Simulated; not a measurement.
PrZn

Input file:

```
crystal:
  lattice:
    - [3.7644105404, 0.0, 0.0]
    - [0.0, 3.7644105404, 0.0]
    - [0.0, 0.0, 3.7644105404]
  atoms:
    - { symbol: Pr, position: [0.0, 0.0, 0.0], spin: 2.0 }
    - { symbol: Zn, position: [0.5, 0.5, 0.5] }
hamiltonian:
  xc: pbe
  pseudopotentials: { kind: paw }
magnetization:
  spin_polarized: true
kpoints:
  mp_grid: { grid: [7, 7, 7] }
scf:
  occupations: { method: fermi_dirac, width: 0.05 }
output:
  forces: true
  stress: true
  eigenvalues: true
  write_density: true
  write_potential: true
  elf: true
  volumetric_format: npy
```

Launched as:

```sh
dft run input.yaml --threads 2 --pin off --max-ram 5120MiB --backend cpu --events-out ev --progress --plain --runs-dir out
```

Below, planes, directions and counts refer to the conventional cell (a = 3.76 Å, b = 3.76 Å, c = 3.76 Å, α = 90.00°, β = 90.00°, γ = 90.00°).

Space group Pm-3m; the SCF solution may not be the lowest one; no Hubbard U on the f states and no spin–orbit coupling; the program warned that a lower state may break the symmetry and an open shell was started evenly filled; spin-polarised.

The calculation used Kohn-Sham DFT of a periodic cell, PBE, built-in PAW.

In a PAW calculation such maps are meaningful between the atoms, not at the nuclei.

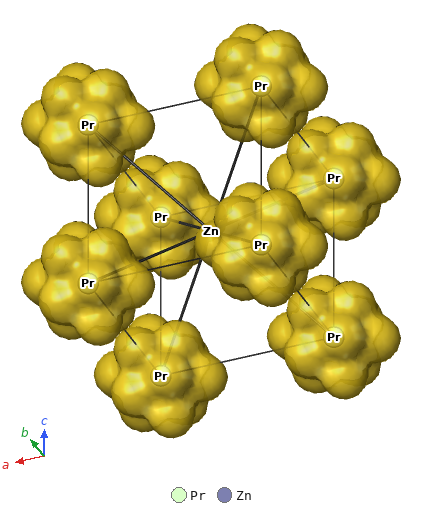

Figure 1. Isosurface of the spin density at +0.04 e/Å³ (yellow), seen at an oblique angle. Sticks mark near contacts.

Question: Where is the spin, and how is it ordered?

Answer: The spin density sits on Pr: +2.3 μB in one cell of 2 atoms: parallel moments, as they must be, since the calculation's own cell holds one magnetic site. The cell of the calculation (2 atoms) carries 2.6 μB of net spin moment.

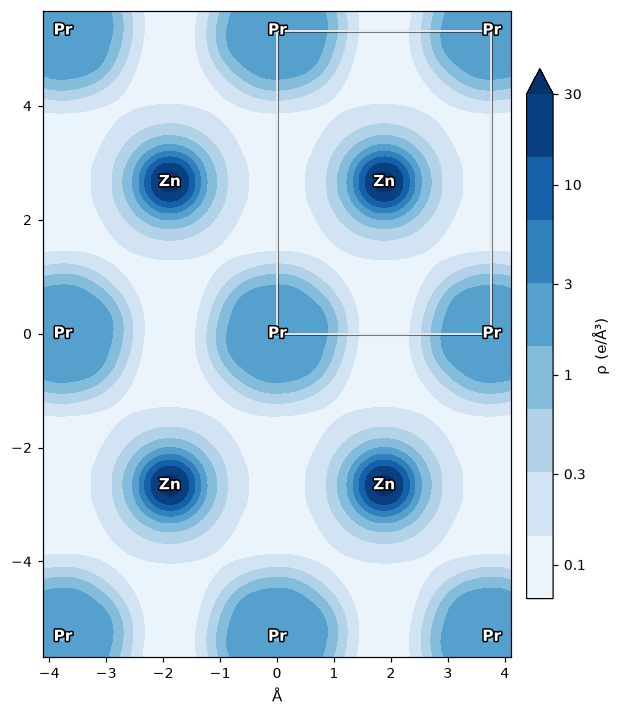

Figure 2. Valence charge density (pseudo) on the (101̄) plane of the conventional cell.

Question: What does the map show?

Answer:
- The section cuts through Pr and Zn sites.
- Pr–Zn (3.26 Å): the density is about 0.13 e/Å³ at the midpoint.
- Between the atoms the lowest density in this plane is 0.07 e/Å³.

Cost: the PBE single point behind this (2 atoms in its input) took 23 s (wall time) on 2 threads of Arm Neoverse V1, with a peak memory of 0.4 GiB. The host was shared, and the program was a development build.
